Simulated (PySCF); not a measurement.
**C2H2O (ethenone): r2SCAN/aug-cc-pVDZ**

What is the vertical ionisation energy of C2H2O (ethenone) at r2SCAN/aug-cc-pVDZ? Input form: a Python script.

The calculation is run with PySCF 2.14.0.

1 further run of the same task is left out (set aside as unsound or not needed).

**Measured values to compare with.**

NIST CCCBDB quotes, for the gas: dipole moment 1.42 D.

How close the calculation comes is told below.

### 1 The structure to begin with

C2H2O has 5 atoms, charge 0, and is taken as a singlet. SMILES: `C=C=O`. Geometry: relaxed at PBE0-D4/def2-TZVP.

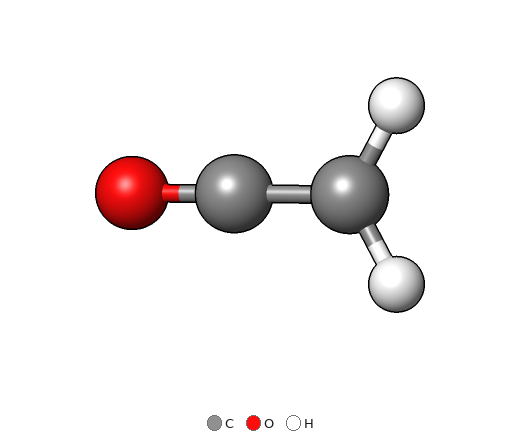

The structure, seen from a chosen angle (carbon grey, oxygen red, hydrogen white).

### 2 A single-point energy at r2SCAN/aug-cc-pVDZ

The input, input.py:

```python
# C=C=O
from pyscf import gto, dft

system = gto.M(
    atom='''
C       -0.361800       0.279000      -0.270700
C        0.535300      -0.429800       0.362500
O        1.329000      -1.057000       0.922700
H       -1.204100      -0.217300      -0.729100
H       -0.248500       1.351400      -0.326800
''',
    max_memory=1860,
    charge=0,
    verbose=4,
    basis='aug-cc-pvdz',
)

calc0 = dft.RKS(system, xc='r2scan')
calc0.grids.level = 5
calc0.conv_tol = 1e-10
calc0.kernel()
if not calc0.converged:
    calc0 = calc0.newton().run(calc0.mo_coeff, calc0.mo_occ)

e_tot = calc0.e_tot
print(f'total energy: {e_tot:.8f} hartree')
```

Command:

```sh
$ OMP_NUM_THREADS=1 python input.py
```

The log of the run:

```text
PySCF version 2.14.0

[INPUT] num. atoms = 5
[INPUT] num. electrons = 22
[INPUT] charge = 0
[INPUT] spin (= nelec alpha-beta = 2S) = 0
[INPUT] symmetry False subgroup None
[INPUT] Mole.unit = angstrom
[INPUT] Symbol           X                Y                Z      unit          X                Y                Z       unit  Magmom
[INPUT]  1 C     -0.361800000000   0.279000000000  -0.270700000000 AA   -0.683702911868   0.527233588754  -0.511548861920 Bohr   0.0
[INPUT]  2 C      0.535300000000  -0.429800000000   0.362500000000 AA    1.011570394480  -0.812204288338   0.685025720155 Bohr   0.0
[INPUT]  3 O      1.329000000000  -1.057000000000   0.922700000000 AA    2.511446019547  -1.997440513665   1.743650295136 Bohr   0.0
[INPUT]  4 H     -1.204100000000  -0.217300000000  -0.729100000000 AA   -2.275419226589  -0.410637486868  -1.377799317420 Bohr   0.0
[INPUT]  5 H     -0.248500000000   1.351400000000  -0.326800000000 AA   -0.469596941954   2.553775884737  -0.617562497508 Bohr   0.0

nuclear repulsion = 58.7894940394175
number of shells = 34
number of NR pGTOs = 127
number of NR cGTOs = 87
basis = aug-cc-pvdz
ecp = {}

******** <class 'pyscf.dft.rks.RKS'> ********
method = RKS
initial guess = minao
damping factor = 0
level_shift factor = 0
DIIS = <class 'pyscf.scf.diis.CDIIS'>
diis_start_cycle = 1
diis_space = 8
diis_damp = 0
SCF conv_tol = 1e-10
SCF conv_tol_grad = None
SCF max_cycles = 50
direct_scf = True
direct_scf_tol = 1e-13
XC library pyscf.dft.libxc version 7.0.0
    S. Lehtola, C. Steigemann, M. J.T. Oliveira, and M. A.L. Marques.,  SoftwareX 7, 1–5 (2018)
XC functionals = r2scan
    J. W. Furness, A. D. Kaplan, J. Ning, J. P. Perdew, and J. Sun.,  J. Phys. Chem. Lett. 11, 8208-8215 (2020)
    J. W. Furness, A. D. Kaplan, J. Ning, J. P. Perdew, and J. Sun.,  J. Phys. Chem. Lett. 11, 9248-9248 (2020)
    J. W. Furness, A. D. Kaplan, J. Ning, J. P. Perdew, and J. Sun.,  J. Phys. Chem. Lett. 11, 8208-8215 (2020)
    J. W. Furness, A. D. Kaplan, J. Ning, J. P. Perdew, and J. Sun.,  J. Phys. Chem. Lett. 11, 9248-9248 (2020)
radial grids:
    Treutler-Ahlrichs [JCP 102, 346 (1995); DOI:10.1063/1.469408] (M4) radial grids

becke partition: Becke, JCP 88, 2547 (1988); DOI:10.1063/1.454033
pruning grids: <function nwchem_prune>
grids dens level: 5
symmetrized grids: False
atomic radii adjust function: <function treutler_atomic_radii_adjust>
small_rho_cutoff = 0
Set gradient conv threshold to 1e-05
Initial guess from minao.
tot grids = 176016
init E= -152.904593838478
  HOMO = -0.286971644723348  LUMO = -0.103675486750577  gap/eV = 4.98774
cycle= 1 E= -152.457697106358  delta_E= 0.447  |g|= 0.635  |ddm|= 3.58
  HOMO = -0.154236271661702  LUMO = -0.0254998533227613  gap/eV = 3.50310
cycle= 2 E= -152.126339807805  delta_E= 0.331  |g|= 1.44  |ddm|=  1.6
  HOMO = -0.198147701792218  LUMO = -0.0567514277808927  gap/eV = 3.84759
cycle= 3 E= -152.514974450714  delta_E= -0.389  |g|= 0.298  |ddm|=  1.3
  HOMO = -0.223078448540563  LUMO = -0.0595232715446707  gap/eV = 4.45056
cycle= 4 E= -152.536912163138  delta_E= -0.0219  |g|= 0.0764  |ddm|= 0.324
  HOMO = -0.227517888060976  LUMO = -0.0704766484839285  gap/eV = 4.27331
cycle= 5 E= -152.538354126566  delta_E= -0.00144  |g|= 0.0222  |ddm|= 0.0894
  HOMO = -0.224491292475452  LUMO = -0.0667762418220978  gap/eV = 4.29165
cycle= 6 E= -152.538497898515  delta_E= -0.000144  |g|= 0.0039  |ddm|= 0.0295
  HOMO = -0.224464565965589  LUMO = -0.0669070486358625  gap/eV = 4.28736
cycle= 7 E= -152.538502250269  delta_E= -4.35e-06  |g|= 0.000163  |ddm|= 0.00399
  HOMO = -0.224487980057589  LUMO = -0.0669238357532023  gap/eV = 4.28754
cycle= 8 E= -152.538502258553  delta_E= -8.28e-09  |g|= 3.85e-05  |ddm|= 0.000352
  HOMO = -0.224487913052293  LUMO = -0.0669241743307385  gap/eV = 4.28753
cycle= 9 E= -152.538502258977  delta_E= -4.24e-10  |g|= 3.95e-06  |ddm|= 6.64e-05
  HOMO = -0.22448813117401  LUMO = -0.0669241554918552  gap/eV = 4.28753
cycle= 10 E= -152.53850225898  delta_E= -3.27e-12  |g|= 4.48e-07  |ddm|= 6.14e-06
  HOMO = -0.224488157102051  LUMO = -0.0669242582977869  gap/eV = 4.28753
Extra cycle  E= -152.538502258981  delta_E= -8.53e-13  |g|= 1.3e-06  |ddm|= 1.57e-06
converged SCF energy = -152.538502258981
total energy: -152.53850226 hartree
```

It took 20 s on 1 thread of Arm Neoverse V2, shared host; peak memory 0.47 GiB.

### 3 The doublet cation, same level

The input, run.py:

```python
from pyscf import gto, dft

mol = gto.M(
    atom='''
C       -0.361800       0.279000      -0.270700
C        0.535300      -0.429800       0.362500
O        1.329000      -1.057000       0.922700
H       -1.204100      -0.217300      -0.729100
H       -0.248500       1.351400      -0.326800
''',
    charge=1,
    spin=1,
    max_memory=1860,
    verbose=3,
    basis='aug-cc-pvdz',
)

mf = dft.UKS(mol)
mf.xc = 'r2scan'
mf.grids.level = 5
mf.conv_tol = 1e-10
mf.kernel()
if not mf.converged:
    mf = mf.newton().run(mf.mo_coeff, mf.mo_occ)

e_tot = mf.e_tot
print('Final energy', e_tot)
```

Command:

```sh
$ OMP_NUM_THREADS=1 python run.py
```

The log of the run:

```text
WARN: HOMO -0.286971644723348 >= LUMO -0.286971644723349

converged SCF energy = -152.184843829872  <S^2> = 0.76072314  2S+1 = 2.0106945
Final energy -152.1848438298721
```

Wall time 50 s (1 thread of Arm Neoverse V2, shared host); peak memory 0.49 GiB.

### 4 Results

At r2SCAN/aug-cc-pVDZ:

| quantity | value |
| --- | --- |
| singlet C2H2O: total energy | -152.53850 Eh |
| singlet C2H2O: dipole moment | 1.45 D |
| singlet C2H2O: HOMO energy | -6.11 eV |
| singlet C2H2O: LUMO energy | -1.82 eV |
| singlet C2H2O: HOMO–LUMO gap | 4.29 eV |
| doublet cation: total energy | -152.18484 Eh |
| doublet cation: HOMO energy (highest over α and β) | -15.76 eV |
| doublet cation: LUMO energy (lowest over α and β) | -13.09 eV |
| doublet cation: ⟨S²⟩ | 0.761 |
| vertical ionisation energy (to the doublet cation) | 9.624 eV |

In words: Removing an electron at fixed nuclei costs 9.62 eV (929 kJ/mol). The negative HOMO energy of the first species, 6.11 eV, lies 3.51 eV below that difference. At r2SCAN/aug-cc-pVDZ: The measured dipole moment is 1.42 D (NIST CCCBDB); the computed value is 0.03 D (2.4 %) too high.
